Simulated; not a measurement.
# Bands by layer and vacuum level of the (100) face of hcp Tl (10-atom slab), part 3 of 3

How far below the vacuum do the levels of the (100) face of hcp Tl (10-atom slab) lie, and where along the normal do they sit? Spin–orbit coupling is left out of the bands unless a step names it.

DFT, PBEsol, plane-wave PAW, default files, scalar-relativistic.

So far, work function, upper face (eV): step 3 (relaxing the atoms) 3.70; step 4 (layer-resolved bands, DOS and potential) 3.69.

## Step 5: Other settings

This step: DFT, PBEsol, plane-wave PAW, default files, scalar-relativistic; changed: kpoints.mp_grid.shift = [0.5, 0.5, 0.0], scf.eigensolver.kind = "davidson".

Some settings are changed to see whether the read-outs move.

Contents of input.yaml:

```yaml
crystal:
  lattice:
    - [3.456, 0.0, 0.0]
    - [0.0, 5.525, 0.0]
    - [0.0, 0.0, 28.9695964471]
  atoms:
    - { symbol: Tl, position: [0.25, 0.25, 0.7184265304] }
    - { symbol: Tl, position: [0.75, 0.75, 0.6912257467] }
    - { symbol: Tl, position: [0.75, 0.25, 0.6189154232] }
    - { symbol: Tl, position: [0.25, 0.75, 0.586095544] }
    - { symbol: Tl, position: [0.25, 0.25, 0.517219109] }
    - { symbol: Tl, position: [0.75, 0.75, 0.482780891] }
    - { symbol: Tl, position: [0.75, 0.25, 0.413904456] }
    - { symbol: Tl, position: [0.25, 0.75, 0.3810845768] }
    - { symbol: Tl, position: [0.25, 0.25, 0.3087742533] }
    - { symbol: Tl, position: [0.75, 0.75, 0.2815734696] }
kpoints:
  mp_grid: { grid: [12, 8, 1], shift: [0.5, 0.5, 0.0] }
scf:
  occupations: { method: fermi_dirac, width: 0.05 }
  n_extra_bands: 17
  eigensolver: { kind: davidson }
hamiltonian:
  xc: pbesol
  pseudopotentials: { kind: paw }
output:
  forces: true
  write_potential: true
  volumetric_format: []
  dos:
    projected: true
    de: 0.05
    e_range: [-30, 12]
    method: { smearing: { sigma: 0.15, scheme: gaussian } }
```

On the command line:

```
dft run input.yaml --threads 4 --pin off --max-ram 12288MiB --backend cpu --events-out ev --progress --plain --runs-dir out
```

Numbers of over 12 decimals in the logs are rounded to 6 here.

Log:

```text
[...]
Crystal: 10 atoms, lattice volume = 553.157 Å³
Basis set: ecut = 420 eV, 10817 PW (Γ), exchange–correlation on 48×80×400 points (8 copies of the dense FFT grid, shifted against one another)
Bands: 82, of which v1, the nominal top of the filled ones, is band 65 counted from 1 (64 counted from 0)
Symmetry: 8 space group operations
[...]
k-points: 24 of 96
[...]
SCF iter   1: F=—  HF=-112955.948944 eV  |F-HF|=—  |Δ(HF+E_count)|=         —  Δρ=2.12e-3  dr2=4.40e-2  ethr=1.77e-3  ⟨swp⟩=13.5  Hψ=9158  notcnv=2  reapply=2
[...]
SCF iter   7: F=-112955.938386 eV  HF=-112955.938386 eV  |F-HF|=8.47e-9  |Δ(HF+E_count)|=   1.53e-8  Δρ=1.78e-6  dr2=3.09e-8  ethr=2.32e-10  ⟨swp⟩=3.2  Hψ=4378  notcnv=0
the search or the solves at the SCF's close seem to have found levels that the self-consistency loop had missed (the run counts 1). By its estimate they hold under 1e-12 electrons; where the run keeps them, the occupations were computed again with them
SCF 1 converged in 7 iterations: F = -112955.938386 eV  dr2 = 3.09e-8
  Residual-converged pass: ⟨swp⟩=8.0  Hψ=11124  notcnv=0  reapply=1  max |occ|·‖R‖ = 9.7e-9 eV (tolerance 1.0e-8 eV)  dr2=3.15e-8  dr2_onsite=2.34e-9  max |Δocc| = 1.4e-8
[...]
SCF converged after 7 iterations
Free energy (F): -112955.938386 eV
[...]
Internal energy: -112955.906424 eV  (E = F + TS)
E sigma→0 (E₀):  -112955.922405 eV
Entropy (-TS):   -0.031963 eV (-3.196 meV/atom)
Fermi energy:    3.534368 eV
[...]
--- Forces (eV/Å), atoms counted from 1 ---
  atom   1  Tl     0.00000000     0.00000000     0.02792291
  atom   2  Tl     0.00000000     0.00000000    -0.02791194
  atom   3  Tl     0.00000000     0.00000000    -0.02387490
  atom   4  Tl     0.00000000     0.00000000     0.08464086
  atom   5  Tl     0.00000000     0.00000000    -0.05479458
  atom   6  Tl     0.00000000     0.00000000     0.05479458
  atom   7  Tl     0.00000000     0.00000000    -0.08464086
  atom   8  Tl     0.00000000     0.00000000     0.02387490
  atom   9  Tl     0.00000000     0.00000000     0.02791194
  atom  10  Tl     0.00000000     0.00000000    -0.02792291
  max |Σ_I F_I| component: 1.73e-17 eV/Å
--- Band table (eV; the first three rows and the last of 24) ---
  k-point 0: bands = [... 61 lower, 1.5599, 2.3147, 2.5154, 2.5956, 3.5048, 4.1749, 4.5725, 4.7858, ... 13 higher]
  k-point 1: bands = [... 61 lower, 2.3229, 2.3768, 2.7674, 3.1827, 3.9442, 4.4462, 4.8818, 5.7450, ... 13 higher]
  k-point 2: bands = [... 61 lower, 2.4147, 3.2223, 3.8541, 4.0689, 4.3365, 4.6746, 5.8227, 5.8750, ... 13 higher]
  k-point 23: bands = [... 61 lower, 1.4737, 1.6764, 1.8581, 2.0629, 2.2403, 2.4125, 2.6355, 3.0029, ... 13 higher]
```

Wall time 18 s (4 threads of Intel Xeon Platinum 8488C (Sapphire Rapids), shared host); peak memory 1.6 GiB.

This step gave:

* free energy: -112955.9384 eV
* energy at zero smearing: -112955.9224 eV
* smearing term TS: 0.03196 eV
* Fermi energy: 3.534 eV
* DOS at the Fermi level: 3.994 states/eV/cell
* work function, upper face: 3.678 eV
* work function, lower face: 3.678 eV

This run's widths, added to any smearing of the DOS itself: Gaussian 0.1 eV, Lorentzian 0.2 eV plus 0.03 an eV of depth. Intensity against binding energy, zero at the Fermi level; values in % of the maximum within 13 eV:

```tsv
binding energy (eV)	21.2 eV	100 eV	1486.7 eV	5950 eV	9251.7 eV
0	39.7	0.235	0.346	0.606	0.841
2	30.4	0.231	0.327	0.531	0.707
4	35.8	0.527	1.01	1.93	2.89
6	38.5	0.720	1.08	1.74	2.40
8	22.5	1.15	1.36	1.70	2.04
10	3.82	5.95	6.41	6.57	6.66
12	-	40.9	38.9	38.5	38.5
```

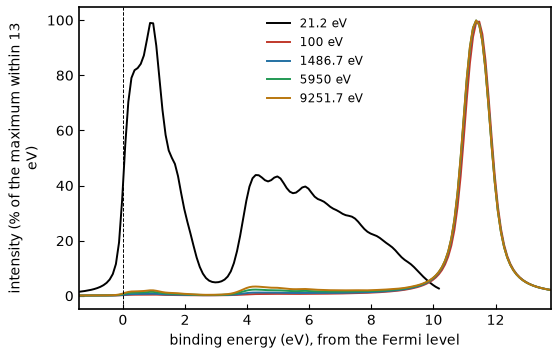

Intensity, plotted against binding energy.

Spectra as before, but with a recipe of its own (widths, and in some runs the light), which changes peak heights and what is resolved: Gaussian 0.1 eV, Lorentzian 0.2 eV plus 0.03 times the binding energy, linear light, analyser at 54.7°, emission 75° from the normal, Fermi edge at 300 K; some photon energies differ too.

The two runs compared:

```tsv
quantity	this run	base run	difference
work function, upper face (eV)	3.6779	3.6855	-0.00760
work function, lower face (eV)	3.6779	3.6855	-0.00760
DOS at the Fermi level (states/eV/cell)	3.9936	5.5123	-1.52
```

The work function move by 0.01 eV at most against the base run, so this change doesn't matter for them.

## Step 6: What came out

```yaml
work_function: 3.69 eV
states_held_at_the_top: -1.61 eV at S (40 % on each face); 2.62 eV at X (46 % on each face)
```

What this shows: The Fermi level of the (100) face of hcp Tl (10-atom slab) lies 3.69 eV below the vacuum. 2 levels of weight over 0.3 between −3.0 and 3.0 eV at the labelled points keep to the outer layers (over 36 % in the top region, under 6 % in the middle), as surface states do; of these the nearest to the zero is at -1.61 eV (S). At 21.2 eV the valence spectrum has its highest listed peak within 9.75 eV at 0.9 eV (Tl 6p). At 1486.7 eV the valence spectrum has its highest listed peak within 13 eV at 11.4 eV (Tl 5d). The shell named is the one with most of the intensity, cross sections included, not always the one with most states there. Semilocal functionals put filled localised shells such as Tl 5d too near the top of the filled states. Small or evenly spaced maxima in the DOS and spectra can be ripples of the k-mesh or the slab's few quantum-well levels. Spin–orbit coupling is left out, which matters for the heavy atoms here. The slab's own atoms span 12.7 Å, so bulk bands appear as a few quantum-well levels, and states of the two faces can mix.

[Logs are printed without paths, hosts, clocks, repeated set-up lines and the standing remarks that a program may print on its own settings, such as how far it seeks lower states.]

[Hosts, paths, dates, database ids (printed as entryN), source tags and the programs' standing remarks are cut or masked in the printed files.]

[Maps of the electrostatic potential energy from the program leave out the sawtooth potential of an applied field or a dipole correction, so their vacuum need not be flat; work functions include it.]
